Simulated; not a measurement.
# AlBH2 (triplet): trial inputs and their diagnosis at scale of all distances = 1.000

2 inputs are run for AlBH2 (triplet) as typed; the log has to tell whether the result can be used and what must change.

Program: an electronic-structure code, Gaussian basis. Level of theory: the settings change from run to run. These are calculated values, not measurements.

14 further runs of the same task are left out: 13 that didn't finish, 1 set aside as unsound or not needed. Runs told in other sessions of the task aren't counted.

**1. The geometry**

The geometry derives from a PBE0/def2-TZVP stationary point (not a proven minimum). All distances are scaled together.

4 atoms, charge 0, spin multiplicity 3.

Atoms are counted from 1 here; the program's logs count them from 0.

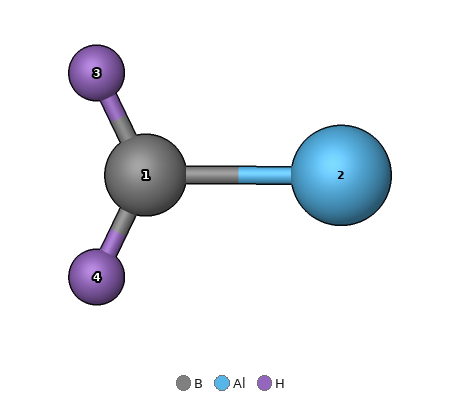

The structure; boron grey, aluminium blue, hydrogen purple; atoms are numbered from 1 in the order of the file.

**2. Attempt 1**

in.yaml reads:

```yaml
crystal:
  periodic: [false, false, false]
  atoms:
    - {symbol: B, position_ang: [0.000000, 0.000000, 1.368886]}
    - {symbol: Al, position_ang: [0.000000, 0.000000, -0.689391]}
    - {symbol: H, position_ang: [0.000000, 1.077612, 1.885924]}
    - {symbol: H, position_ang: [0.000000, -1.077612, 1.885924]}
basis:
  gaussian: {orbitals: 6-31G}
magnetization: {spin_polarized: false, initial_magnetization: 2}
correlation: {method: qcisd_t, electrons: all}
```

Run with:

```
$ dft run in.yaml --threads 1 --pin off --events-out ev --progress --plain --max-ram 2393MiB
```

The program printed:

```text
Error: YAML parse error: error: line 11 column 23: unknown variant `qcisd_t`, expected one of mp2, rpa, ccsd, ccsd_t, bccd, bccd_t, ccsdt, ccsdt_q, ccsdt_q_b, ccsdtq, fci, sc_nevpt2, fic_nevpt4_sd, fic_mrcisd_q, fic_mrcisd_q_relaxed
  --> <input>:11:23
   |
 9 |   gaussian: {orbitals: 6-31G}
10 | magnetization: {spin_polarized: false, initial_magnetization: 2}
11 | correlation: {method: qcisd_t, electrons: all}
   |                       ^ unknown variant `qcisd_t`, expected one of mp2, rpa, ccsd, ccsd_t, bccd, bccd_t, ccsdt, ccsdt_q, ccsdt_q_b, ccsdtq, fci, sc_nevpt2, fic_nevpt4_sd, fic_mrcisd_q, fic_mrcisd_q_relaxed
```

It took 0.03 s on 1 thread of Arm Neoverse V1, shared host.

Diagnosis: The run was refused. The method's name isn't one that the program knows. Cure: name one from the list in the message.

**3. Attempt 2**

in.yaml reads:

```yaml
crystal:
  periodic: [false, false, false]
  atoms:
    - {symbol: B, position_ang: [0.000000, 0.000000, 1.368886]}
    - {symbol: Al, position_ang: [0.000000, 0.000000, -0.689391]}
    - {symbol: H, position_ang: [0.000000, 1.077612, 1.885924]}
    - {symbol: H, position_ang: [0.000000, -1.077612, 1.885924]}
basis:
  gaussian: {orbitals: 6-31G, fitting: {mean_field: def2-universal-jkfit}}
magnetization: {spin_polarized: false, initial_magnetization: 2}
correlation: {active_space: {ras: {orbitals: [3, 2, 15], electrons: 9, max_holes: 2, max_particles: 2}, fixed_orbitals: true}}
scf: {lower_state_search: full}
```

Launched as before.

The program printed:

```text
Functional definition: HF
  name "HF"
  cite "Fock, Z. Phys. 61, 126 (1930) doi:10.1007/BF01340294"
  parent pbe
  exchange = exact_x
  correlation = 0
239 factors; integrals over basis functions are off by at most 4.9e-2 eV
mean field evaluation 1: about -7281.8982 eV, gradient 9.8e0 eV
mean field evaluation 2: about -7282.4941 eV, gradient 5.3e0 eV
mean field evaluation 4: about -7282.7274 eV, gradient 6.5e-1 eV
mean field evaluation 8: about -7282.8269 eV, gradient 2.9e-3 eV
mean field evaluation 16: about -7282.3303 eV, gradient 1.1e0 eV
mean field evaluation 32: about -7282.8268 eV, gradient 1.2e-1 eV
mean field evaluation 64: about -7282.8085 eV, gradient 4.6e-1 eV
mean field evaluation 96: about -7281.8733 eV, gradient 5.8e-7 eV
mean field -7282.82692686 eV, -267.6389530848 hartree, gradient 7.4e-7 eV, S^2 2.000000; 12 other end points of the search recorded, 0 dependent functions left out
reference -7282.82692686 eV, -267.6389530848 hartree; 11, 9 occupied and 15, 17 virtual orbitals, 239 factors
Error: 9 electrons in 20 orbitals form no window around the highest filled level of the reference
```

It took 0.36 s on 1 thread of Arm Neoverse V1, shared host.

What is wrong: The run stopped with an error. The electron count of the restricted space is wrong. Fix: count the correlated electrons again.

**4. Summary**

| attempt | level | ended | cause | time |
| --- | --- | --- | --- | --- |
| 1 | 'qcisd_t'/6-31G | refused | the method's name isn't one that the program knows | 0.03 s |
| 2 | CISD/6-31G | stopped by an error | the electron count of the restricted space is wrong | 0.36 s |

1 refused, 1 stopped by an error.
